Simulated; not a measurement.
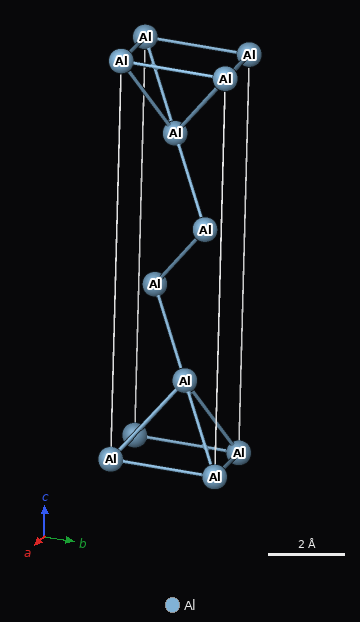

**Figure 1.** The structure (ball-and-stick view of the reduced cell, seen slightly off an axis). An atom can appear more than once, as a periodic image. Near neighbours in the periodic cell (some may lie outside the picture): Al has 12 Al at 2.83 to 2.93 Å.

# Single-point calculation of Al

Al (P-1, 5 atoms in the cell), computed with DFT PBE, scalar-relativistic, plane waves, PAW, no spin polarisation.

The structure derives from an entry of the Crystallography Open Database. It belongs to a series of runs on one base structure; here: band edges of the strained film's bulk.

Input
```yaml
crystal:
  lattice:
    - [4.0625602158, -8.60965e-05, -0.0180607059]
    - [-2.0315037931, 10.5545086996, -0.0915989869]
    - [-2.039999671, -0.0186565699, 1.9963347504]
  atoms:
    - { symbol: Al, position: [0.4, 0.8, 0.0] }
    - { symbol: Al, position: [0.2, 0.4, 0.0] }
    - { symbol: Al, position: [0.8, 0.6, 0.0] }
    - { symbol: Al, position: [0.0, 0.0, 0.0] }
    - { symbol: Al, position: [0.6, 0.2, 0.0] }
basis:
  ecutwfc: 420
kpoints:
  mp_grid: { grid: [9, 4, 17] }
hamiltonian:
  xc: pbe
scf:
  occupations: { method: gaussian, width: 0.1 }
output:
  forces: true
  stress: true
  eigenvalues: true
```

Run as:
```bash
dft run input.yaml --threads 4 --pin off --max-ram 10240MiB --backend cpu --events-out ev --progress --plain --runs-dir out
```

Output
```
Engine: dft, x86_64-unknown-linux-gnu
Pseudopotentials: kind: paw
Pseudopotential: Al, paw, valence charge 3, recommended cutoff 420 eV (normal), Al.paw
Functional definition: PBE
  parameter kappa = 0.804
  parameter beta = 0.06672455060314922
  exchange = pbe_x(kappa = kappa, mu = beta*pi^2/3)
  correlation = pbe_c(beta = beta)
Crystal: 5 atoms, lattice volume = 85.203 Å³
Basis set: ecut = 420 eV, 1683 PW (Γ), exchange–correlation on 60×144×40 points (8 copies of the dense FFT grid, shifted against one another)
Bands: 13, of which v1, the nominal top of the filled ones, is band 8 counted from 1 (7 counted from 0)
Symmetry: 10 space group operations
Space group: P-1 (ITA 2), of the structure as read, at distance tolerance 4.4e-5 Å
k-points: 307 of 612
Non-local potential: Al, projectors of the file, l = 0: 2, l = 1: 2, l = 2: 1
PAW form: soft (Blöchl's): semilocal exchange-correlation on the pseudo side does not see the compensation charge
PAW one-centre angular grid: Al, 110 points (default); XC on 64 Gauss nodes
Initial density: superposition of atomic densities (neutral atoms: chi_scale 0, normalization atom), corrected by the library's trained network
Initial wavefunctions: pseudopotential atomic-orbital guess
Functional: x = pbe(κ = 0.804, μ = 0.2195149727645171), c = pbe(β = 0.06672455060314922)
SCF iter   1: F=—  HF=-2687.464690 eV  |F-HF|=—  |Δ(HF+E_count)|=         —  Δρ=5.08e-4  dr2=1.19e-4  ethr=1.77e-3  ⟨swp⟩=6.6  Hψ=28614  notcnv=0
preconditioner: auto → none  [metal: Δε(μ)=0.005 eV  Ē_g=7.138 eV  σ=0.100 eV  W_gap=0.03  n_scr=6 (ndim 8)  ℏωp=15.6 eV  f_vac=0.000  D(μ)=2.06/eV (n_scr^D=6)  sad-step TF]
SCF iter   2: F=—  HF=-2687.464935 eV  |F-HF|=—  |Δ(HF+E_count)|=   2.45e-4  Δρ=2.89e-4  dr2=4.14e-5  ethr=7.94e-7  ⟨swp⟩=2.0  Hψ=8228  notcnv=0
SCF iter   3: F=—  HF=-2687.464934 eV  |F-HF|=—  |Δ(HF+E_count)|=   1.56e-7  Δρ=4.75e-5  dr2=1.97e-6  ethr=2.76e-7  ⟨swp⟩=2.0  Hψ=5939  notcnv=0
SCF iter   4: F=—  HF=-2687.464934 eV  |F-HF|=—  |Δ(HF+E_count)|=   3.51e-7  Δρ=2.07e-5  dr2=3.64e-7  ethr=1.31e-8  ⟨swp⟩=1.0  Hψ=3732  notcnv=0
iter 5 did not close the SCF: its close was put off for the readings that it lacked (scf_convergence_deferred on its scf_iter line)
SCF iter   5: F=-2687.464934 eV  HF=-2687.464934 eV  |F-HF|=1.75e-9  |Δ(HF+E_count)|=   7.13e-8  Δρ=2.62e-6  dr2=6.54e-9  ethr=2.43e-9  ⟨swp⟩=1.1  Hψ=3871  notcnv=0
SCF iter   6: F=-2687.464934 eV  HF=-2687.464934 eV  |F-HF|=8.59e-11  |Δ(HF+E_count)|=   1.41e-9  Δρ=5.94e-7  dr2=3.32e-10  ethr=4.36e-11  ⟨swp⟩=3.2  Hψ=15414  notcnv=0
SCF 1 converged in 6 iterations: F = -2687.464934 eV  dr2 = 3.32e-10
  greatest PAW one-centre occupation: 0.447 electrons in one spin orbital (limit 2), on the Al atom at site 4 (counted from 0), in its partial waves of l = 0
SCF converged after 6 iterations
Free energy (F): -2687.464934 eV
Harris-Foulkes:  -2687.464934 eV  (|F-HF|=8.59e-11)
Internal energy: -2687.454622 eV  (E = F + TS)
E sigma→0 (E₀):  -2687.459778 eV
Entropy (-TS):   -0.010312 eV (-2.062 meV/atom)
Fermi energy:    7.626920 eV
--- Per-component energies (eV) ---
  E_band       = 49.198170
  E_kinetic    = 111.429309
  E_local      = 46.873377  (includes V_loc(G=0)·N_el)
  E_nonlocal   = 51.403657
  E_hartree    = 0.496035
  E_xc         = -197.613170
  E_vxc        = -143.412071  (∫ρ·V_xc dr)
  E_paw        = -2336.431800  (= ΣΔE_a)
  E_vpaw       = -18.088182  (= ΣTr[D̂ρ^β])
  E_aug_tail   = -0.000011  (compensation charges beyond the density's cutoff)
  E_ewald      = -363.612019
  E_smearing   = -0.010312  (= −TS)
  E_closure    = 0.000000  (closes the sum)
  Σ components = -2687.464934   (vs F -2687.464934, Δ=0.00e0)
--- Forces (eV/Å), atoms counted from 1 ---
  atom   1  Al     0.00000000     0.00000000     0.00000000
  atom   2  Al     0.00000000     0.00000000     0.00000000
  atom   3  Al    -0.00000000     0.00000000     0.00000000
  atom   4  Al    -0.00000000     0.00000000     0.00000000
  atom   5  Al    -0.00000000     0.00000000     0.00000000
  max |Σ_I F_I| component: 1.57e-23 eV/Å
--- Stress (GPa, compression-positive) ---
       -2.689038       0.051695      -0.000809
        0.051695      -3.685587       0.025133
       -0.000809       0.025133      -0.026150
  P = ⅓ Tr σ = -2.1336 GPa (-21.336 kbar)
--- Band table (eV; the first three rows and the last of 307) ---
  k-point 0: bands = ["-3.2940", "-1.9709", "-1.9709", "1.9209", "1.9209", "8.3488", "8.3488", "13.5181", "13.5181", "13.7801", "13.7801", "14.1326", "14.1326"]
  k-point 1: bands = ["-3.1644", "-1.8581", "-1.8268", "2.0160", "2.0757", "8.4269", "8.5100", "11.7843", "11.8922", "13.0216", "13.0977", "14.1106", "14.4357"]
  k-point 2: bands = ["-2.7763", "-1.4890", "-1.4267", "2.3605", "2.4793", "8.7427", "8.9033", "10.1289", "10.2230", "11.6034", "11.6764", "12.4765", "12.7596"]
  k-point 306: bands = ["-0.5259", "0.7440", "0.8019", "3.8468", "3.9797", "4.5766", "4.6586", "6.2211", "6.6878", "10.7632", "10.8798", "11.0312", "12.1029"]
```

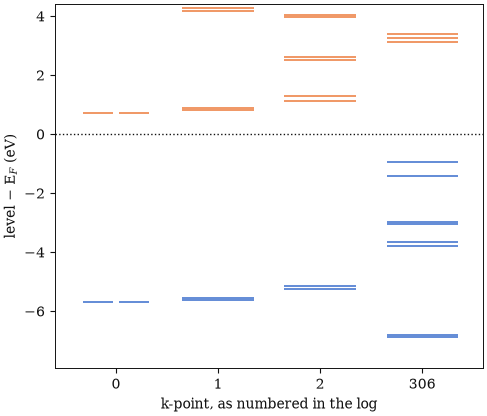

**Figure 2.** Kohn–Sham levels near the Fermi level (dotted) at the few k-points that the log prints; levels within 0.02 eV of each other stand side by side. The system is metallic on the full mesh.

Key numbers

- outcome: converged
- space group (tolerance 0.01 Å): P-1 (2)
- electrons treated: 15
- free energy: −2687.4649 eV
- Fermi energy: 7.627 eV
- gap on the k-point mesh: none (metallic)
- pressure: −2.13 GPa
- largest force (length of the vector): under 0.001 eV/Å
- hardware: 4 threads of Intel Xeon @ 2.50GHz (Skylake/Cascade Lake), 189 GiB of memory available, shared host
- wall time: 18 s (CPU time 39 s)
- peak memory: 0.61 GiB
